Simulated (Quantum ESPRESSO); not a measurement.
# Monolayer T-CdBr2: surface electronic structure, part 3 of 3

Aim: the bands that angle-resolved photoemission would see on monolayer T-CdBr2, and the vacuum level. Spin–orbit coupling is left out of the bands unless a step names it.

Quantum ESPRESSO 7.5; DFT, PBEsol, plane waves, ultrasoft GBRV pseudopotentials, scalar-relativistic.

So far, gap on the k-mesh (eV): step 2 (relaxation) 3.32.

### Step 5. Bands by layer

The bands are solved at chosen points on the fixed potential, and their plane-wave coefficients give each state's share by layer.

bands.in

```
&control
  calculation = 'bands'
  prefix = 'pes'
  outdir = './tmp'
  pseudo_dir = './pp'
  verbosity = 'high'
/
&system
  ibrav = 0
  nat = 3
  ntyp = 2
  ecutwfc = 40.0
  ecutrho = 200.0
  occupations = 'smearing'
  nbnd = 21
  smearing = 'fd'
  degauss = 0.00147
/
&electrons
  conv_thr = 1.8e-08
  mixing_beta = 0.3
  electron_maxstep = 120
  mixing_mode = 'local-TF'
  diago_full_acc = .true.
/
ATOMIC_SPECIES
Br 79.9040 br_pbesol_v1.4.uspp.F.UPF
Cd 112.4140 cd_pbesol_v1.uspp.F.UPF
CELL_PARAMETERS angstrom
 3.949999880 0.000000000 0.000000000
 -1.974999940 3.420798650 0.000000000
 0.000000000 0.000000000 18.111665850
ATOMIC_POSITIONS crystal
Br 0.333333330 0.666666670 0.586072640
Cd 0.666666670 0.333333330 0.500000000
Br 0.000000000 0.000000000 0.413927360
K_POINTS crystal
48
 0.33333333 0.33333333 0.00000000 1
 0.31666667 0.31666667 0.00000000 1
 0.30000000 0.30000000 0.00000000 1
 0.28333333 0.28333333 0.00000000 1
 0.26666667 0.26666667 0.00000000 1
 0.25000000 0.25000000 0.00000000 1
 ! [... 40 more points ...]
 0.36666667 0.26666667 0.00000000 1
 0.35000000 0.30000000 0.00000000 1
```

Command:

```bash
OMP_NUM_THREADS=1 mpirun -n 4 pw.x -nk 4 -in bands.in > bands.out
```

Log:

```text
[banner, memory and clock lines left out]
Program PWSCF v.7.5 starts

          URL

     Atomic positions and unit cell read from directory:
     ./tmp/pes.save/

     Message from routine setup:
     using ibrav=0 with symmetry is DISCOURAGED, use correct ibrav instead

     G-vector sticks info

     bravais-lattice index     =            0
     lattice parameter (alat)  =       7.4644  a.u.
     unit-cell volume          =    1651.5039 (a.u.)^3
     number of atoms/cell      =            3
     number of atomic types    =            2
     number of electrons       =        26.00
     number of Kohn-Sham states=           21
     kinetic-energy cutoff     =      40.0000  Ry
     charge density cutoff     =     200.0000  Ry
     Exchange-correlation= SLA  PW   PSX  PSC
                           (   1   4  10   8   0   0   0)

     celldm(1)=   7.464418  celldm(2)=   0.000000  celldm(3)=   0.000000
     celldm(4)=   0.000000  celldm(5)=   0.000000  celldm(6)=   0.000000

     crystal axes: (cart. coord. in units of alat)
               a(1) = (   1.000000   0.000000   0.000000 )
               a(2) = (  -0.500000   0.866025   0.000000 )
               a(3) = (   0.000000   0.000000   4.585232 )

     reciprocal axes: (cart. coord. in units 2 pi/alat)
               b(1) = (  1.000000  0.577351 -0.000000 )
               b(2) = (  0.000000  1.154701  0.000000 )
               b(3) = (  0.000000 -0.000000  0.218091 )

     PseudoPot. # 1 for Br read from file:
     ./pp/br_pbesol_v1.4.uspp.F.UPF
     Pseudo is Ultrasoft + core correction, Zval =  7.0
     Generated by new atomic code, or converted to UPF format
     Using radial grid of  879 points,  6 beta functions with:
                l(1) =   0
                l(2) =   0
                l(3) =   1
                l(4) =   1
                l(5) =   2
                l(6) =   2
     Q(r) pseudized with  8 coefficients,  rinner =    1.200   1.200   1.200
                                                       1.200   1.200

     PseudoPot. # 2 for Cd read from file:
     ./pp/cd_pbesol_v1.uspp.F.UPF
     Pseudo is Ultrasoft + core correction, Zval = 12.0
     Generated by new atomic code, or converted to UPF format
     Using radial grid of  889 points,  6 beta functions with:
                l(1) =   0
                l(2) =   0
                l(3) =   1
                l(4) =   1
                l(5) =   2
                l(6) =   2
     Q(r) pseudized with  6 coefficients,  rinner =    1.000   1.000   1.000
                                                       1.000   1.000

     atomic species   valence    mass     pseudopotential
     Br                7.00    79.90400     Br( 1.00)
     Cd               12.00   112.41400     Cd( 1.00)

     12 Sym. Ops., with inversion, found ( 6 have fractional translation)

                                    s                        frac. trans.

      isym =  1     identity

 cryst.   s( 1) = (     1          0          0      )
                  (     0          1          0      )
                  (     0          0          1      )

 cart.    s( 1) = (  1.0000000  0.0000000  0.0000000 )
                  (  0.0000000  1.0000000  0.0000000 )
                  (  0.0000000  0.0000000  1.0000000 )

      isym =  2     180 deg rotation - cart. axis [1,0,0]

 cryst.   s( 2) = (     1          0          0      )    f =( -0.3333333 )
                  (    -1         -1          0      )       (  0.3333333 )
                  (     0          0         -1      )       (  0.0000000 )

 cart.    s( 2) = (  1.0000000  0.0000000  0.0000000 )    f =( -0.5000000 )
                  (  0.0000000 -1.0000000  0.0000000 )       (  0.2886750 )
                  (  0.0000000  0.0000000 -1.0000000 )       (  0.0000000 )

      isym =  3     120 deg rotation - cryst. axis [0,0,1]

 cryst.   s( 3) = (     0          1          0      )
                  (    -1         -1          0      )
                  (     0          0          1      )

 cart.    s( 3) = ( -0.5000000 -0.8660258  0.0000000 )
                  (  0.8660250 -0.5000000  0.0000000 )
                  (  0.0000000  0.0000000  1.0000000 )

      isym =  4     120 deg rotation - cryst. axis [0,0,-1]

 cryst.   s( 4) = (    -1         -1          0      )
                  (     1          0          0      )
                  (     0          0          1      )

 cart.    s( 4) = ( -0.5000000  0.8660258  0.0000000 )
                  ( -0.8660250 -0.5000000  0.0000000 )
                  (  0.0000000  0.0000000  1.0000000 )

      isym =  5     180 deg rotation - cryst. axis [0,1,0]

 cryst.   s( 5) = (    -1         -1          0      )    f =( -0.3333333 )
                  (     0          1          0      )       (  0.3333333 )
                  (     0          0         -1      )       (  0.0000000 )

 cart.    s( 5) = ( -0.5000000 -0.8660258  0.0000000 )    f =( -0.5000000 )
                  ( -0.8660250  0.5000000  0.0000000 )       (  0.2886750 )
                  (  0.0000000  0.0000000 -1.0000000 )       (  0.0000000 )

      isym =  6     180 deg rotation - cryst. axis [1,1,0]

 cryst.   s( 6) = (     0          1          0      )    f =( -0.3333333 )
                  (     1          0          0      )       (  0.3333333 )
                  (     0          0         -1      )       (  0.0000000 )

 cart.    s( 6) = ( -0.5000000  0.8660258  0.0000000 )    f =( -0.5000000 )
                  (  0.8660250  0.5000000  0.0000000 )       (  0.2886750 )
                  (  0.0000000  0.0000000 -1.0000000 )       (  0.0000000 )

      isym =  7     inversion

 cryst.   s( 7) = (    -1          0          0      )    f =( -0.3333333 )
                  (     0         -1          0      )       (  0.3333333 )
                  (     0          0         -1      )       (  0.0000000 )

 cart.    s( 7) = ( -1.0000000  0.0000000  0.0000000 )    f =( -0.5000000 )
                  (  0.0000000 -1.0000000  0.0000000 )       (  0.2886750 )
                  (  0.0000000  0.0000000 -1.0000000 )       (  0.0000000 )

      isym =  8     inv. 180 deg rotation - cart. axis [1,0,0]

 cryst.   s( 8) = (    -1          0          0      )
                  (     1          1          0      )
                  (     0          0          1      )

 cart.    s( 8) = ( -1.0000000  0.0000000  0.0000000 )
                  (  0.0000000  1.0000000  0.0000000 )
                  (  0.0000000  0.0000000  1.0000000 )

      isym =  9     inv. 120 deg rotation - cryst. axis [0,0,1]

 cryst.   s( 9) = (     0         -1          0      )    f =( -0.3333333 )
                  (     1          1          0      )       (  0.3333333 )
[...]
k(   11) = (   0.1666667   0.2886753   0.0000000), wk =   0.0416667
        k(   12) = (   0.1500000   0.2598077   0.0000000), wk =   0.0416667
        k(   13) = (   0.1333333   0.2309402   0.0000000), wk =   0.0416667
        k(   14) = (   0.1166667   0.2020727   0.0000000), wk =   0.0416667
        k(   15) = (   0.1000000   0.1732052   0.0000000), wk =   0.0416667
        k(   16) = (   0.0833333   0.1443376   0.0000000), wk =   0.0416667
[...]
cryst. coord.
[...]
k(   41) = (   0.4666667   0.0666667   0.0000000), wk =   0.0416667
        k(   42) = (   0.4500000   0.1000000   0.0000000), wk =   0.0416667
        k(   43) = (   0.4333333   0.1333333   0.0000000), wk =   0.0416667
        k(   44) = (   0.4166667   0.1666667   0.0000000), wk =   0.0416667
        k(   45) = (   0.4000000   0.2000000   0.0000000), wk =   0.0416667
        k(   46) = (   0.3833333   0.2333333   0.0000000), wk =   0.0416667
        k(   47) = (   0.3666667   0.2666667   0.0000000), wk =   0.0416667
        k(   48) = (   0.3500000   0.3000000   0.0000000), wk =   0.0416667

     Dense  grid:    78791 G-vectors     FFT dimensions: (  36,  36, 160)

     Smooth grid:    56333 G-vectors     FFT dimensions: (  36,  36, 144)

     Dynamical RAM for                 wfc:       2.26 MB

     Dynamical RAM for     wfc (w. buffer):       2.26 MB

     Dynamical RAM for           str. fact:       2.40 MB

     Dynamical RAM for           local pot:       0.00 MB

     Dynamical RAM for          nlocal pot:       5.81 MB

     Dynamical RAM for                qrad:       2.27 MB

     Dynamical RAM for          rho,v,vnew:       8.35 MB

     Dynamical RAM for           G-vectors:       4.94 MB

     Dynamical RAM for          h,s,v(r/c):       0.08 MB

     Dynamical RAM for          <psi|beta>:       0.02 MB

     Dynamical RAM for                 psi:       4.52 MB

     Dynamical RAM for                hpsi:       4.52 MB

     Dynamical RAM for                spsi:       4.52 MB

     Dynamical RAM for      wfcinit/wfcrot:       4.53 MB

     Dynamical RAM for           addusdens:      57.41 MB

     The potential is recalculated from file :
     ./tmp/pes.save/charge-density

     negative rho (up, down):  2.122E-02 0.000E+00
     Starting wfcs are   17 randomized atomic wfcs +    4 random wfcs

     Band Structure Calculation
     Davidson diagonalization with overlap

     Computing kpt #:     1  of    12 on this pool

     Computing kpt #:     2  of    12 on this pool

     Computing kpt #:     3  of    12 on this pool

     Computing kpt #:     4  of    12 on this pool

     Computing kpt #:     5  of    12 on this pool

     Computing kpt #:     6  of    12 on this pool
     c_bands:  1 eigenvalues not converged

     Computing kpt #:     7  of    12 on this pool

     Computing kpt #:     8  of    12 on this pool

     Computing kpt #:     9  of    12 on this pool

     Computing kpt #:    10  of    12 on this pool

     Computing kpt #:    11  of    12 on this pool

     Computing kpt #:    12  of    12 on this pool

     ethr =  6.92E-11,  avg # of iterations = 89.3

     End of band structure calculation

          k = 0.3333 0.5774 0.0000 (  7008 PWs)   bands (ev):

   -16.6794 -16.6794 -10.1397 -10.1396 -10.0146 -10.0146  -9.9819  -6.9874
    -5.7424  -5.7424  -5.4377  -3.9104  -3.9104   1.0210   3.9856   3.9856
     5.7028   5.8960   6.3086   6.3086   6.4639

          k = 0.3167 0.5485 0.0000 (  7012 PWs)   bands (ev):

   -16.6845 -16.6770 -10.1563 -10.1280 -10.0207 -10.0112  -9.9768  -6.9889
    -5.7621  -5.7438  -5.3902  -3.9545  -3.8650   1.0158   3.9677   3.9900
     5.6595   5.8668   6.2803   6.2811   6.5108

          k = 0.3000 0.5196 0.0000 (  7012 PWs)   bands (ev):

   -16.6946 -16.6756 -10.1755 -10.1222 -10.0232 -10.0142  -9.9662  -6.9913
    -5.8132  -5.7176  -5.2858  -3.9982  -3.8189   1.0049   3.9547   3.9644
     5.5570   5.7860   6.2137   6.2441   6.5376

          k = 0.2833 0.4907 0.0000 (  7002 PWs)   bands (ev):

   -16.7101 -16.6754 -10.1948 -10.1217 -10.0236 -10.0196  -9.9563  -6.9914
    -5.8543  -5.6687  -5.1622  -4.0379  -3.7768   0.9941   3.9221   3.9364
     5.4333   5.6534   6.1466   6.1822   6.4661

          k = 0.2667 0.4619 0.0000 (  7032 PWs)   bands (ev):

   -16.7313 -16.6766 -10.2126 -10.1249 -10.0262 -10.0246  -9.9497  -6.9860
    -5.8706  -5.6033  -5.0326  -4.0694  -3.7422   0.9873   3.8745   3.9040
     5.3087   5.4817   6.0721   6.0822   6.2936

          k = 0.2500 0.4330 0.0000 (  7034 PWs)   bands (ev):

   -16.7580 -16.6790 -10.2283 -10.1305 -10.0338 -10.0276  -9.9471  -6.9730
    -5.8562  -5.5273  -4.9026  -4.0882  -3.7177   0.9866   3.8294   3.8502
     5.1875   5.2951   5.9235   5.9741   6.0743

          k = 0.2333 0.4041 0.0000 (  7027 PWs)   bands (ev):

   -16.7900 -16.6828 -10.2414 -10.1381 -10.0421 -10.0331  -9.9489  -6.9515
    -5.8090  -5.4461  -4.7755  -4.0904  -3.7049   0.9921   3.7717   3.7901
     5.0612   5.1090   5.7609   5.8186   5.8605

          k = 0.2167 0.3753 0.0000 (  7035 PWs)   bands (ev):

   -16.8266 -16.6879 -10.2522 -10.1483 -10.0512 -10.0399  -9.9547  -6.9219
    -5.7288  -5.3631  -4.6541  -4.0730  -3.7043   1.0018   3.6706   3.7557
     4.9128   4.9269   5.5941   5.6634   5.7018

          k = 0.2000 0.3464 0.0000 (  7045 PWs)   bands (ev):

[...]
4.7319   4.7470   5.4278   5.5311   5.6309

          k = 0.1833 0.3175 0.0000 (  7059 PWs)   bands (ev):

[...]
4.5276   4.5688   5.2855   5.4216   5.6340

          k = 0.1667 0.2887 0.0000 (  7055 PWs)   bands (ev):

[...]
4.3210   4.3958   5.1784   5.3246   5.6934

          k = 0.1500 0.2598 0.0000 (  7087 PWs)   bands (ev):

[...]
4.1330   4.2339   5.1087   5.2301   5.7912

          k = 0.1333 0.2309 0.0000 (  7097 PWs)   bands (ev):

[...]
3.9759   4.0906   5.0696   5.1335   5.8892

          k = 0.1167 0.2021 0.0000 (  7097 PWs)   bands (ev):

[...]
3.8476   3.9767   5.0359   5.0457   5.8504

          k = 0.1000 0.1732 0.0000 (  7115 PWs)   bands (ev):

[...]
3.7405   3.9102   4.9413   5.0168   5.7139

          k = 0.0833 0.1443 0.0000 (  7099 PWs)   bands (ev):

[...]
3.6500   3.9161   4.8551   4.9671   5.5976

[...]
k = 0.4667 0.3464 0.0000 (  7032 PWs)   bands (ev):

[...]
4.6759   5.1008   6.1526   6.1950   6.5103

          k = 0.4500 0.3753 0.0000 (  7008 PWs)   bands (ev):

[...]
4.7452   4.9873   6.1766   6.2247   6.6215

          k = 0.4333 0.4041 0.0000 (  7022 PWs)   bands (ev):

[...]
4.8450   5.0058   6.2014   6.2525   6.6443

          k = 0.4167 0.4330 0.0000 (  7014 PWs)   bands (ev):

[...]
4.9770   5.1420   6.2184   6.2744   6.6730

          k = 0.4000 0.4619 0.0000 (  7012 PWs)   bands (ev):

   -16.6948 -16.6935 -10.2149 -10.1535 -10.0454  -9.9646  -9.9368  -7.0224
    -6.0775  -5.4435  -5.0970  -3.9540  -3.7789   0.8523   3.5130   4.2800
     5.1405   5.3300   6.2229   6.2863   6.7077

          k = 0.3833 0.4907 0.0000 (  7032 PWs)   bands (ev):

   -16.6905 -16.6865 -10.1954 -10.1370 -10.0422  -9.9789  -9.9527  -7.0081
    -5.9848  -5.5560  -5.1902  -3.9786  -3.8019   0.9321   3.6995   4.1615
     5.3270   5.5374   6.2200   6.2878   6.7194

          k = 0.3667 0.5196 0.0000 (  7032 PWs)   bands (ev):

   -16.6864 -16.6813 -10.1753 -10.1277 -10.0357  -9.9927  -9.9669  -6.9966
    -5.8871  -5.6469  -5.2957  -3.9748  -3.8322   0.9854   3.8441   4.0748
     5.5124   5.7287   6.2273   6.2870   6.6568

          k = 0.3500 0.5485 0.0000 (  7022 PWs)   bands (ev):

   -16.6826 -16.6786 -10.1560 -10.1289 -10.0252 -10.0050  -9.9775  -6.9896
    -5.7956  -5.7100  -5.3921  -3.9494  -3.8689   1.0132   3.9393   4.0182
     5.6525   5.8568   6.2661   6.2975   6.5361

     XML data file, pseudopotentials, collected wavefunctions

                                        0.00s GPU  (    1169 calls)
```

The job ended after 79 s (4 MPI ranks of Arm Neoverse V1, shared host; 5.3 min of CPU time).

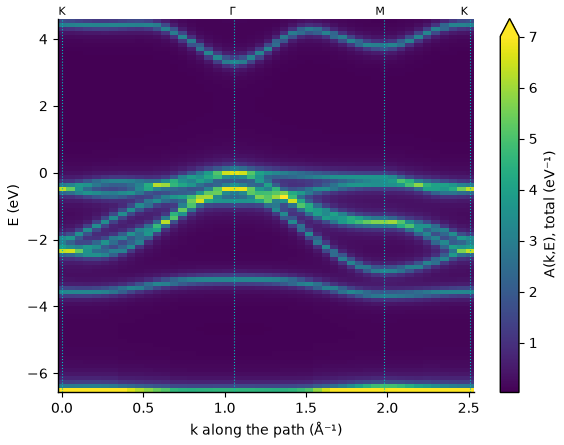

A(k,E), total over k along the path and E. Zero: valence-band maximum.

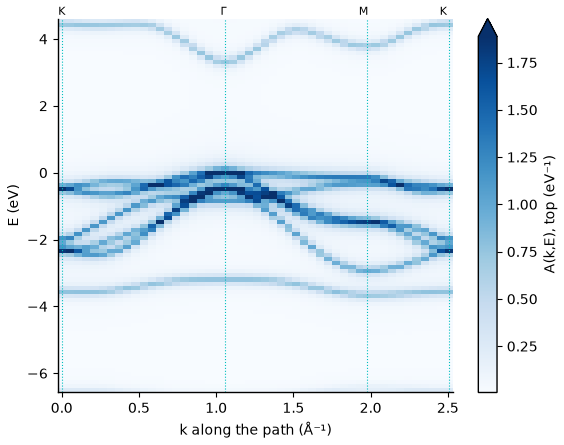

A(k,E), top over k along the path and E. Zero: valence-band maximum.

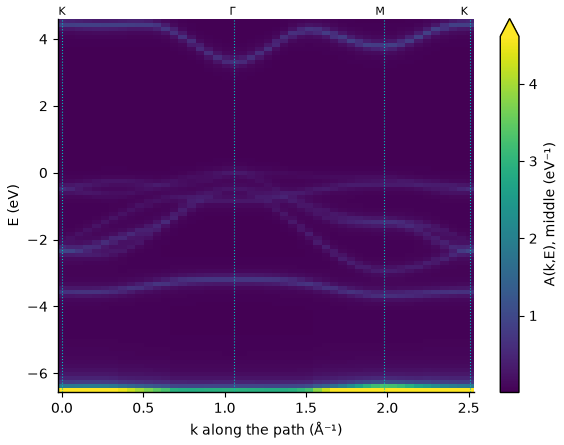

A(k,E), middle over k along the path and E. Zero: valence-band maximum.

Peaks of A(k,E) at the labelled points: for each region the eleven nearest the zero at most, each over 6 % of that point's highest, and the highest may be left out; weight and spread sum the levels within three half widths or 0.3 eV, so near peaks share levels. Peaks of the spectral function, the first 40 of 48 rows:

| point | weight on | E (eV) | A (1/eV) | weight near the peak | rms spread of levels (eV) |
| --- | --- | --- | --- | --- | --- |
| K | total | -3.56 | 3.261 | 1 | 0 |
| K | total | -2.32 | 6.708 | 2 | 0 |
| K | total | -2.02 | 3.86 | 3 | 0.144 |
| K | total | -0.48 | 6.396 | 2 | 0 |
| K | total | 4.44 | 3.173 | 1 | 0 |
| K | top | -3.56 | 0.779 | 0.239 | 0 |
| K | top | -2.32 | 1.942 | 0.573 | 0 |
| K | top | -2.02 | 1.346 | 0.936 | 0.148 |
| K | top | -0.48 | 2.05 | 0.641 | 0 |
| K | top | 4.44 | 0.752 | 0.237 | 0 |
| K | middle | -3.56 | 0.654 | 0.2 | 0 |
| K | middle | -2.32 | 0.986 | 0.305 | 0 |
| K | middle | -0.48 | 0.543 | 0.169 | 0 |
| K | middle | 4.44 | 0.886 | 0.279 | 0 |
| Γ | total | -3.2 | 3.212 | 1 | 0 |
| Γ | total | -0.84 | 3.699 | 1 | 0 |
| Γ | total | -0.48 | 6.861 | 2 | 0 |
| Γ | total | 0 | 6.673 | 2 | 0 |
| Γ | total | 3.32 | 3.209 | 1 | 0 |
| Γ | top | -3.2 | 0.758 | 0.236 | 0 |
| Γ | top | -0.84 | 1.116 | 0.291 | 0 |
| Γ | top | -0.48 | 2.468 | 0.724 | 0 |
| Γ | top | 0 | 2.475 | 0.744 | 0 |
| Γ | top | 3.32 | 0.736 | 0.229 | 0 |
| Γ | middle | -3.2 | 0.707 | 0.22 | 0 |
| Γ | middle | -0.86 | 0.287 | 0.084 | 0 |
| Γ | middle | -0.48 | 0.24 | 0.065 | 0 |
| Γ | middle | 0 | 0.308 | 0.092 | 0 |
| Γ | middle | 3.32 | 0.593 | 0.186 | 0 |
| M | total | -6.48 | 7.428 | 3 | 0.075 |
| M | total | -3.66 | 3.273 | 1 | 0 |
| M | total | -2.94 | 3.291 | 1 | 0 |
| M | total | -1.48 | 5.759 | 2 | 0.034 |
| M | total | -0.32 | 3.966 | 2 | 0.094 |
| M | total | -0.16 | 3.968 | 2 | 0.094 |
| M | total | 3.78 | 3.171 | 1 | 0 |
| M | top | -3.66 | 0.805 | 0.245 | 0 |
| M | top | -2.94 | 1 | 0.306 | 0 |
| M | top | -1.48 | 1.79 | 0.621 | 0.034 |
| M | top | -0.32 | 1.224 | 0.674 | 0.093 |

States with weight above 0.08 nearest the zero at K of the zone, within the window kept, -6.8 to 4.5 eV (levels that the program groups as degenerate share a row):

| E (eV) | weight, total | weight, top | weight, middle |
| --- | --- | --- | --- |
| -6.71 | 2.00 | 0.08 | 1.00 |
| -6.58 | 2.00 | 0.05 | 1.67 |
| -6.55 | 1.00 | 0.03 | 0.45 |
| -3.56 | 1.00 | 0.24 | 0.20 |
| -2.31 | 2.00 | 0.57 | 0.30 |
| -2.01 | 1.00 | 0.36 | 0.02 |
| -0.48 | 2.00 | 0.64 | 0.17 |
| 4.45 | 1.00 | 0.24 | 0.28 |

States with weight above 0.08 nearest the zero at Γ of the zone, within the window kept, -6.8 to 4.5 eV (levels that the program groups as degenerate share a row):

| E (eV) | weight, total | weight, top | weight, middle |
| --- | --- | --- | --- |
| -6.77 | 1.00 | 0.04 | 0.52 |
| -6.59 | 2.00 | 0.02 | 1.31 |
| -3.19 | 1.00 | 0.24 | 0.22 |
| -0.85 | 1.00 | 0.29 | 0.08 |
| -0.48 | 2.00 | 0.72 | 0.07 |
| 0.00 | 2.00 | 0.74 | 0.09 |
| 3.32 | 1.00 | 0.23 | 0.19 |

States with weight above 0.08 nearest the zero at M of the zone, within the window kept, -6.8 to 4.5 eV (levels that the program groups as degenerate share a row):

| E (eV) | weight, total | weight, top | weight, middle |
| --- | --- | --- | --- |
| -6.62 | 1.00 | 0.06 | 0.44 |
| -6.48 | 1.00 | 0.00 | 0.84 |
| -6.45 | 1.00 | 0.04 | 0.58 |
| -3.65 | 1.00 | 0.24 | 0.20 |
| -2.93 | 1.00 | 0.31 | 0.11 |
| -1.51 | 1.00 | 0.30 | 0.13 |
| -1.45 | 1.00 | 0.32 | 0.08 |
| -0.33 | 1.00 | 0.29 | 0.10 |
| -0.15 | 1.00 | 0.39 | 0.03 |
| 3.78 | 1.00 | 0.23 | 0.27 |

### Step 6. Summary of results

- ionisation potential: 7.15 eV
- electron affinity (Kohn–Sham): 3.82 eV

In words: The valence top of monolayer T-CdBr2 lies 7.15 eV below the vacuum and the lowest empty level 3.82 eV. The gap on the path is direct at Γ. The in-plane lattice is the parent's, not this functional's own, and band edges are sensitive to such strain. Spin–orbit coupling is left out, which matters for the heavy atoms here. The affinity uses the Kohn–Sham gap, which is too small, so the true affinity is lower and the true ionisation potential usually higher.

[Logs are printed without paths, hosts, clocks, repeated set-up lines and the standing remarks that a program may print on its own settings, such as how far it seeks lower states.]

[Hosts, paths, dates, database ids (printed as entryN), source tags and the programs' standing remarks are cut or masked in the printed files.]

[Maps of the electrostatic potential energy from the unnamed code leave out the sawtooth potential of an applied field or a dipole correction, so their vacuum need not be flat; work functions include it.]
